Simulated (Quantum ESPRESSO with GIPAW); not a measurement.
# 27Al and 17O NMR of Al2O3, calculated

Wanted: NMR shieldings for each site of Al2O3.

Calculated with Quantum ESPRESSO with GIPAW 8.0dev (patched build); DFT, PBEsol, plane-wave PAW (pslibrary 1.0.0 recipes), scalar-relativistic, GIPAW; a patched development version of the program.

## (1) Set-up

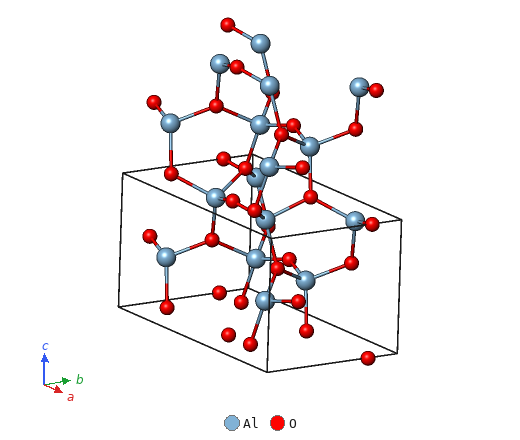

The cell as given, slightly off an axis (aluminium light blue, oxygen red). 1×1×2 cells are drawn. This picture shows the conventional cell, with its axes. Bonds to atoms that aren't drawn are left out. Some periodic images of atoms are drawn too.

The cell is a computed entry of the Materials Project; it need not be the form that is stable at ambient conditions.

This structure had its atoms relaxed beforehand (DFT, PBEsol, plane-wave PAW (pslibrary 1.0.0 recipes), Quantum ESPRESSO with GIPAW), starting from the database entry, since shieldings follow bond lengths closely.

## (2) The SCF step

The shielding is a linear response of the occupied states, which this run provides. It is converged far beyond what an energy needs, since the response uses the wavefunctions themselves. No empty states are asked for: the response is solved without them. The mesh has a spacing of 0.33 Å⁻¹ at most. The PAW files were made with ld1.x from the pslibrary 1.0.0 recipes, with GIPAW reconstruction switched on.

run_scf.py reads:

```python
from ase import Atoms
from ase.calculators.espresso import Espresso, EspressoProfile

atoms = Atoms(
    ['Al', 'Al', 'Al', 'Al', 'O', 'O', 'O', 'O', 'O', 'O'],
    cell=[
        [4.83555843, -2.75216853, 0.00000000],
        [4.83555843, 2.75216853, 0.00000000],
        [0.00000000, 0.00000000, 4.92453293],
    ],
    scaled_positions=[
        [0.00513135, 0.32955721, 0.93035459],
        [0.67044279, 0.99486865, 0.93035459],
        [0.32955721, 0.00513135, 0.43035459],
        [0.99486865, 0.67044279, 0.43035459],
        [0.22490922, 0.77509078, 0.49688468],
        [0.09954758, 0.33964623, 0.58507307],
        [0.66035377, 0.90045242, 0.58507307],
        [0.33964623, 0.09954758, 0.08507307],
        [0.90045242, 0.66035377, 0.08507307],
        [0.77509078, 0.22490922, 0.99688468],
    ],
    pbc=True,
)
atoms.calc = Espresso(
    profile=EspressoProfile(command='mpirun -np 4 pw.x -nk 4', pseudo_dir='./'),
    pseudopotentials={
        'Al': 'Al.pbesol-n-kjpaw_psl.1.0.0-gipaw.UPF',
        'O': 'O.pbesol-n-kjpaw_psl.1.0.0-gipaw.UPF',
    },
    input_data={
        'control': {'calculation': 'scf', 'prefix': 'x', 'outdir': './tmp/'},
        'system': {'ecutwfc': 55, 'ecutrho': 330, 'nbnd': 24},
        'electrons': {'conv_thr': 1.0e-10, 'mixing_beta': 0.7, 'electron_maxstep': 100},
    },
    kpts=(4, 4, 4),
    koffset=(0, 0, 0),
)
print('energy', atoms.get_potential_energy(), 'eV')
```

ASE writes espresso.pwi from it and starts pw.x, whose log goes to espresso.pwo.

espresso.pwi reads:

```
&CONTROL
   calculation      = 'scf'
   outdir           = './tmp/'
   prefix           = 'x'
   pseudo_dir       = './'
/
&SYSTEM
   nbnd             = 24
   ecutwfc          = 55
   ecutrho          = 330
   ntyp             = 2
   nat              = 10
   ibrav            = 0
/
&ELECTRONS
   electron_maxstep = 100
   conv_thr         = 1e-10
   mixing_beta      = 0.7
/
&IONS
/
&CELL
/
&FCP
/
&RISM
/
ATOMIC_SPECIES
Al 26.9815385 Al.pbesol-n-kjpaw_psl.1.0.0-gipaw.UPF
O 15.999 O.pbesol-n-kjpaw_psl.1.0.0-gipaw.UPF

K_POINTS automatic
4 4 4  0 0 0

CELL_PARAMETERS angstrom
4.83555843000000 -2.75216853000000 0.00000000000000
4.83555843000000 2.75216853000000 0.00000000000000
0.00000000000000 0.00000000000000 4.92453293000000

ATOMIC_POSITIONS angstrom
Al 1.6184060877 0.8928746422 4.5815618150  
Al 8.0527107723 0.8928746422 4.5815618150  
Al 1.6184060877 -0.8928746422 2.1192953500  
Al 8.0527107723 -0.8928746422 2.1192953500  
O 4.8355584300 1.5141923752 2.4469249691  
O 2.1237473303 0.6607919486 2.8812115997  
O 7.5473695297 0.6607919486 2.8812115997  
O 2.1237473303 -0.6607919486 0.4189451347  
O 7.5473695297 -0.6607919486 0.4189451347  
O 4.8355584300 -1.5141923752 4.9091914341
```

On the command line:

```
> python run_scf.py
```

Log:

```text
Warning: card &CELL ignored
Warning: card &FCP ignored
Warning: card &RISM ignored

     using ibrav=0 with symmetry is DISCOURAGED, use correct ibrav instead

     bravais-lattice index     =            0
     lattice parameter (alat)  =      10.5143  a.u.
     unit-cell volume          =     884.5315 (a.u.)^3
     number of atoms/cell      =           10
     number of atomic types    =            2
     number of electrons       =        48.00
     number of Kohn-Sham states=           24
     kinetic-energy cutoff     =      55.0000  Ry
     charge density cutoff     =     330.0000  Ry
     scf convergence threshold =      1.0E-10
     mixing beta               =       0.7000
     number of iterations used =            8  plain     mixing
     Exchange-correlation= SLA-PW-PSX-PSC
                           (   1   4  10   8   0   0   0)
[...]
Al                3.00    26.98154     Al( 1.00)
     O                 6.00    15.99900     O ( 1.00)

      4 Sym. Ops. (no inversion) found ( 2 have fractional translation)
[...]
number of k points=    21
[...]
Dense  grid:    89539 G-vectors     FFT dimensions: (  64,  64,  54)

     Smooth grid:    48773 G-vectors     FFT dimensions: (  50,  50,  48)

     Check: negative core charge=   -0.000002

     Initial potential from superposition of free atoms

     starting charge      47.9912, renormalised to      48.0000
     Starting wfcs are   40 randomized atomic wfcs

     Self-consistent Calculation

     iteration #  1     ecut=    55.00 Ry     beta= 0.70
     Davidson diagonalization with overlap
     ethr =  1.00E-02,  avg # of iterations =  1.0

     total energy              =    -400.44721597 Ry
     estimated scf accuracy    <       3.08123011 Ry

     iteration #  2     ecut=    55.00 Ry     beta= 0.70
     Davidson diagonalization with overlap
     ethr =  6.42E-03,  avg # of iterations =  6.0

     total energy              =    -402.14988117 Ry
     estimated scf accuracy    <       1.12048000 Ry

     iteration #  3     ecut=    55.00 Ry     beta= 0.70
     Davidson diagonalization with overlap
     ethr =  2.33E-03,  avg # of iterations =  3.2

     total energy              =    -402.15591459 Ry
     estimated scf accuracy    <       0.35576134 Ry

[...]
total energy              =    -402.33059996 Ry
[...]
iteration # 22     ecut=    55.00 Ry     beta= 0.70
     Davidson diagonalization with overlap
     ethr =  4.01E-13,  avg # of iterations =  1.1

     total energy              =    -402.33059996 Ry
     estimated scf accuracy    <          1.6E-10 Ry

     iteration # 23     ecut=    55.00 Ry     beta= 0.70
     Davidson diagonalization with overlap
     ethr =  3.39E-13,  avg # of iterations =  2.0

     End of self-consistent calculation
     [one-electron energies left out]

!    total energy              =    -402.33059996 Ry
     total all-electron energy =     -2840.215298 Ry
     estimated scf accuracy    <          6.0E-11 Ry

     The total energy is the sum of the following terms:
     one-electron contribution =    -105.26868805 Ry
     hartree contribution      =      80.09643857 Ry
     xc contribution           =     -55.55733639 Ry
     ewald contribution        =    -131.72724054 Ry
     one-center paw contrib.   =    -189.87377355 Ry

     convergence has been achieved in  23 iterations
[...]
JOB DONE.
```

The job ended after 70 s (4 MPI ranks of Arm Neoverse V2, shared host; peak memory 0.79 GiB; 4.6 min of CPU time).

It converged in 23 cycles to an estimated accuracy of 6e-11 Ry, on 21 irreducible k-points.

## (3) Shieldings

A uniform field breaks periodicity, so gipaw.x applies it as a wave of small q and takes the limit. It solves for the first-order states, builds the induced current and gets the field at each nucleus by Biot–Savart; the PAW spheres add what the smooth waves miss near the nuclei. pawproj makes the reconstruction use the PAW data sets' own projectors.

nmr.in reads:

```
&inputgipaw
  job = 'nmr'
  prefix = 'x'
  tmp_dir = './tmp/'
  restart_mode = 'from_scratch'
  verbosity = 'low'
  q_gipaw = 0.01
  spline_ps = .true.
  conv_threshold = 1.0d-11
  use_nmr_macroscopic_shape = .false.
  pawproj(1) = .true.
  pawproj(2) = .true.
/
```

On the command line:

```
> mpirun -np 4 gipaw.x -in nmr.in > nmr.out
```

Log:

```text
[banner, memory and clock lines left out]
[a note of our patched build left out]

     Parallelizing q-star over 1 images

     IMPORTANT: XC functional enforced from input :
     Exchange-correlation= PBESOL
                           (   1   4  10   8   0   0   0)
     Any further DFT definition will be discarded
     Please, verify this is what you really want

     Check: negative core charge=   -0.000002
[...]
alpha_pv=     37.0223 eV

     spline_ps is .false., expect some extrapolation errors

     q-space interpolation up to    66.00 Rydberg

     GIPAW job: nmr
     NMR macroscopic correction: no
[...]
Computing the magnetic susceptibility     isolve=0    ethr=  0.1000E-10
     Starting from scratch
     k-point #    1 of    21      pool #  1    cpu time:       0.9
[...]
End of magnetic susceptibility calculation

     f-sum rule (1st term):
           -45.0732          0.0000          0.0000
            -0.0000        -45.0716          0.0000
             0.0000          0.0000        -45.0822

     f-sum rule (2nd term):
            -0.9998          0.0000          0.0000
             0.0000         -1.0018          0.0000
             0.0000          0.0000         -0.9925

     f-sum rule (should be   -46.0699):
           -46.0730          0.0000          0.0000
            -0.0000        -46.0733          0.0000
             0.0000          0.0000        -46.0747

[... susceptibilities left out ...]
     Contributions to the NMR chemical shifts: -------------------------------

     Macroscopic shape contribution in ppm:                    0.00
             0.0000          0.0000          0.0000
             0.0000          0.0000          0.0000
             0.0000          0.0000          0.0000

     Core contribution in ppm:

     Atom  1  Al  pos: (  0.290876  0.160476  0.823443)  core sigma:         765.91
     Atom  2  Al  pos: (  1.447312  0.160476  0.823443)  core sigma:         765.91
     Atom  3  Al  pos: (  0.290876 -0.160476  0.380901)  core sigma:         765.91
     Atom  4  Al  pos: (  1.447312 -0.160476  0.380901)  core sigma:         765.91
     Atom  5  O   pos: (  0.869094  0.272146  0.439785)  core sigma:         270.50
     Atom  6  O   pos: (  0.381701  0.118764  0.517840)  core sigma:         270.50
     Atom  7  O   pos: (  1.356487  0.118764  0.517840)  core sigma:         270.50
     Atom  8  O   pos: (  0.381701 -0.118764  0.075297)  core sigma:         270.50
     Atom  9  O   pos: (  1.356487 -0.118764  0.075297)  core sigma:         270.50
     Atom 10  O   pos: (  0.869094 -0.272146  0.882328)  core sigma:         270.50

     Bare contribution in ppm:

     Atom  1  Al  pos: (  0.290876  0.160476  0.823443)  bare sigma:         -18.30
[...]
Atom  2  Al  pos: (  1.447312  0.160476  0.823443)  bare sigma:         -18.30
[...]
Atom  3  Al  pos: (  0.290876 -0.160476  0.380901)  bare sigma:         -18.30
[...]
Atom  4  Al  pos: (  1.447312 -0.160476  0.380901)  bare sigma:         -18.30
[...]
Atom  5  O   pos: (  0.869094  0.272146  0.439785)  bare sigma:          64.72
[...]
Atom  6  O   pos: (  0.381701  0.118764  0.517840)  bare sigma:          60.79
[...]
Atom  7  O   pos: (  1.356487  0.118764  0.517840)  bare sigma:          60.79
[...]
Atom  8  O   pos: (  0.381701 -0.118764  0.075297)  bare sigma:          60.79
[...]
Atom  9  O   pos: (  1.356487 -0.118764  0.075297)  bare sigma:          60.79
[...]
Atom 10  O   pos: (  0.869094 -0.272146  0.882328)  bare sigma:          64.72
[...]
Diamagnetic contribution in ppm:

     Atom  1  Al  pos: (  0.290876  0.160476  0.823443)  dia sigma:           2.47
[...]
Atom  2  Al  pos: (  1.447312  0.160476  0.823443)  dia sigma:           2.47
[...]
Atom  3  Al  pos: (  0.290876 -0.160476  0.380901)  dia sigma:           2.47
[...]
Atom  4  Al  pos: (  1.447312 -0.160476  0.380901)  dia sigma:           2.47
[...]
Atom  5  O   pos: (  0.869094  0.272146  0.439785)  dia sigma:          18.11
[...]
Atom  6  O   pos: (  0.381701  0.118764  0.517840)  dia sigma:          18.29
[...]
Atom  7  O   pos: (  1.356487  0.118764  0.517840)  dia sigma:          18.29
[...]
Atom  8  O   pos: (  0.381701 -0.118764  0.075297)  dia sigma:          18.29
[...]
Atom  9  O   pos: (  1.356487 -0.118764  0.075297)  dia sigma:          18.29
[...]
Atom 10  O   pos: (  0.869094 -0.272146  0.882328)  dia sigma:          18.11
[...]
Paramagnetic contribution in ppm:

     Atom  1  Al  pos: (  0.290876  0.160476  0.823443)  para sigma:        -266.69
[...]
Atom  2  Al  pos: (  1.447312  0.160476  0.823443)  para sigma:        -266.69
[...]
Atom  3  Al  pos: (  0.290876 -0.160476  0.380901)  para sigma:        -266.69
[...]
Atom  4  Al  pos: (  1.447312 -0.160476  0.380901)  para sigma:        -266.69
[...]
Atom  5  O   pos: (  0.869094  0.272146  0.439785)  para sigma:          83.21
[...]
Atom  6  O   pos: (  0.381701  0.118764  0.517840)  para sigma:          68.93
[...]
Atom  7  O   pos: (  1.356487  0.118764  0.517840)  para sigma:          68.93
[...]
Atom  8  O   pos: (  0.381701 -0.118764  0.075297)  para sigma:          68.93
[...]
Atom  9  O   pos: (  1.356487 -0.118764  0.075297)  para sigma:          68.93
[...]
Atom 10  O   pos: (  0.869094 -0.272146  0.882328)  para sigma:          83.21
[...]
Paramagnetic US occ-occ contribution in ppm:

     Atom  1  Al  pos: (  0.290876  0.160476  0.823443)  para_oo sigma:          -2.13
[...]
Atom  2  Al  pos: (  1.447312  0.160476  0.823443)  para_oo sigma:          -2.13
[...]
Atom  3  Al  pos: (  0.290876 -0.160476  0.380901)  para_oo sigma:          -2.13
[...]
Atom  4  Al  pos: (  1.447312 -0.160476  0.380901)  para_oo sigma:          -2.13
[...]
Atom  5  O   pos: (  0.869094  0.272146  0.439785)  para_oo sigma:          -1.14
[...]
Atom  6  O   pos: (  0.381701  0.118764  0.517840)  para_oo sigma:          -0.89
[...]
Atom  7  O   pos: (  1.356487  0.118764  0.517840)  para_oo sigma:          -0.89
[...]
Atom  8  O   pos: (  0.381701 -0.118764  0.075297)  para_oo sigma:          -0.89
[...]
Atom  9  O   pos: (  1.356487 -0.118764  0.075297)  para_oo sigma:          -0.89
[...]
Atom 10  O   pos: (  0.869094 -0.272146  0.882328)  para_oo sigma:          -1.14
[...]
Paramagnetic US L_R Q_R contribution in ppm:

     Atom  1  Al  pos: (  0.290876  0.160476  0.823443)  para_lq sigma:          -2.52
[...]
Atom  2  Al  pos: (  1.447312  0.160476  0.823443)  para_lq sigma:          -2.52
[...]
Atom  3  Al  pos: (  0.290876 -0.160476  0.380901)  para_lq sigma:          -2.52
[...]
Atom  4  Al  pos: (  1.447312 -0.160476  0.380901)  para_lq sigma:          -2.52
[...]
Atom  5  O   pos: (  0.869094  0.272146  0.439785)  para_lq sigma:        -208.86
[...]
Atom  6  O   pos: (  0.381701  0.118764  0.517840)  para_lq sigma:        -204.50
[...]
Atom  7  O   pos: (  1.356487  0.118764  0.517840)  para_lq sigma:        -204.50
[...]
Atom  8  O   pos: (  0.381701 -0.118764  0.075297)  para_lq sigma:        -204.50
[...]
Atom  9  O   pos: (  1.356487 -0.118764  0.075297)  para_lq sigma:        -204.50
[...]
Atom 10  O   pos: (  0.869094 -0.272146  0.882328)  para_lq sigma:        -208.86
[...]
Total NMR chemical shifts in ppm: ---------------------------------------
     (adopting the Simpson convention for anisotropy and asymmetry)-----------

     Atom  1  Al  pos: (  0.290876  0.160476  0.823443)  Total sigma:         478.75
           519.9428        -14.1412        -14.2274
            -6.4768        452.5368          8.7667
           -10.8224          6.7141        463.7601

     Al      1    anisotropy:     68.66    eta:    0.3268
[...]
Atom  2  Al  pos: (  1.447312  0.160476  0.823443)  Total sigma:         478.75
[... its tensor is left out ...]
     Atom  3  Al  pos: (  0.290876 -0.160476  0.380901)  Total sigma:         478.75
[... its tensor is left out ...]
     Atom  4  Al  pos: (  1.447312 -0.160476  0.380901)  Total sigma:         478.75
[... its tensor is left out ...]
     Atom  5  O   pos: (  0.869094  0.272146  0.439785)  Total sigma:         226.55
           270.2306         -0.0000          0.0000
            -0.0000        201.0047          2.6810
             0.0000          2.1616        208.4175

     O       5    anisotropy:     65.52    eta:    0.2027
[...]
Atom  6  O   pos: (  0.381701  0.118764  0.517840)  Total sigma:         213.12
           198.9462         15.3155         -2.9936
            13.1168        217.6237          1.8212
            -4.3287          1.3648        222.7933

     O       6    anisotropy:    -33.51    eta:    0.0947
[...]
Atom  7  O   pos: (  1.356487  0.118764  0.517840)  Total sigma:         213.12
[... its tensor is left out ...]
     Atom  8  O   pos: (  0.381701 -0.118764  0.075297)  Total sigma:         213.12
[... its tensor is left out ...]
     Atom  9  O   pos: (  1.356487 -0.118764  0.075297)  Total sigma:         213.12
[... its tensor is left out ...]
     Atom 10  O   pos: (  0.869094 -0.272146  0.882328)  Total sigma:         226.55
[... its tensor is left out ...]
```

It took 8.5 min on 4 MPI ranks; peak memory 0.45 GiB; 34 min of CPU time.

The f-sum rule is met to 0.0048 of 46.1 (0.01 %). Converged shieldings require that this miss be small, but a small miss does not prove them.

From the symmetric part of each tensor, with principal values σ11 ≤ σ22 ≤ σ33: σ_iso is their mean, the span is σ33 − σ11 and the skew 3(σ_iso − σ22)/span. (gipaw.x prints an anisotropy in another convention.)

```tsv
site	atom no.	atoms in cell	σ_iso (ppm)	span (ppm)	skew
Al	1	4	478.7	76.1	0.61
O(1)	5	2	226.6	69.9	0.75
O(2)	6	4	213.1	34.6	-0.88
```

The macroscopic shape term is switched off. For a spherical sample the valence susceptibility of this run would add about 8 ppm to every site, a rough estimate, since the susceptibility converges slowly and lacks part of the PAW terms. Differences within the crystal don't depend on it, but shieldings of different compounds can't be compared to better than a few ppm without it.

In this run the largest span is that of Al (site symmetry 1), with principal values 448.4, 463.3 and 524.5 ppm.

How the isotropic values are made up (ppm). The core part is that of the free atom's core; bare is the current of the smooth valence states; the last two are what the PAW spheres add to the diamagnetic and the paramagnetic current:

```tsv
site	core	bare	reconstruction, dia	reconstruction, para
Al	765.9	-18.3	2.5	-271.3
O(1)	270.5	64.7	18.1	-126.8
O(2)	270.5	60.8	18.3	-136.5
```

27Al and 17O also have a quadrupolar coupling here. It is not given: on PAW files the efg job of this gipaw.x leaves out the augmentation charge of neighbouring atoms and can miss by tens of per cent.

## (4) NMR parameters by site

Covalently bonded atoms count as neighbours within 1.18 times the sum of their radii. Otherwise a cation's neighbours lie within 1.2 times its shortest bond (1.3 for large cations, each anion's radius taken off where they differ), and an anion's are the cations that count it.

```tsv
site	atom no.	atoms in cell	surroundings	bonds (Å)	σ_iso (ppm)
Al	1	4	AlO4	1.69 to 1.80	478.7
O(1)	5	2	bridging Al-O-Al, 147°	1.687	226.6
O(2)	6	4	tricluster; 3 neighbours	1.79 to 1.80	213.1
```

By surroundings the O shieldings are tricluster: 213.1; bridging Al-O-Al: 226.6 ppm.

## (5) What the settings change

Each row names what was changed: the structure as given shows what the relaxation did; another mesh tests the sampling of the zone; another functional shows how far the paramagnetic term hangs on the exchange-correlation form; another cutoff tests the basis.

Changes of σ_iso (ppm) against the run above (PBEsol, cutoffs 55 and 330 Ry, mesh 4×4×4, 38 min). Times are CPU times of pw.x and gipaw.x together, on 4 MPI ranks of Arm Neoverse V2, shared host; on a shared host they are rough.

```tsv
run	CPU time	f-sum miss	Al	O(1)	O(2)
structure as given	39 min	0.0046	-0.1	+0.6	+1.0
mesh 5×5×5	51 min	0.0028	+0.0	+0.3	+0.2
PBE	41 min	0.0045	+4.3	+7.2	+7.2
cutoffs 45 and 330 Ry	27 min	0.0092	+0.0	-0.5	-0.5
```

The largest move is +7.2 ppm, on O(1), from PBE.

## (6) What came out

```json
{
  "27Al shielding without shape term": "478.7 ppm",
  "17O shielding without shape term": "213.1, 226.6 ppm"
}
```

In words: 27Al has one site (AlO4), with isotropic shielding 478.7 ppm (shape term left out). A shift needs a reference, δ = σ_ref − σ, fixed on measured compounds; for 27Al of this kind at this level too few were at hand, or they scattered too widely about a line, so none is given. Going to mesh 5×5×5 changes no isotropic shielding by more than 0.35 ppm, so the main run is converged in that respect. A higher cutoff was not carried through on these files. The cheaper run with cutoffs 45 and 330 Ry takes about 70 % of the time and is off by 0.048 ppm on Al, and by 0.48 ppm at most. The largest change with the functional is 7.2 ppm in absolute shielding; part of that drops out once each functional has its own reference line. This build of gipaw.x prints that it is not audited and that its numbers are no references by themselves. It also reports spline_ps as false although the input sets it; why was not traced. pw.x warned of eigenvalues not converged in some cycles of 1 ground-state run, which then met the threshold.

[Banner, clock, file and message-heading lines were taken out of the pw.x and gipaw.x logs.]

[Logs are printed without paths, hosts, clocks, repeated set-up lines and the standing remarks that a program may print on its own settings, such as how far it seeks lower states.]

[Hosts, paths, dates, database ids (printed as entryN), source tags and the programs' standing remarks are cut or masked in the printed files.]

[Where no reference line passes its bar on scatter, no shift is given, so a measured shift of this compound may stand uncompared.]
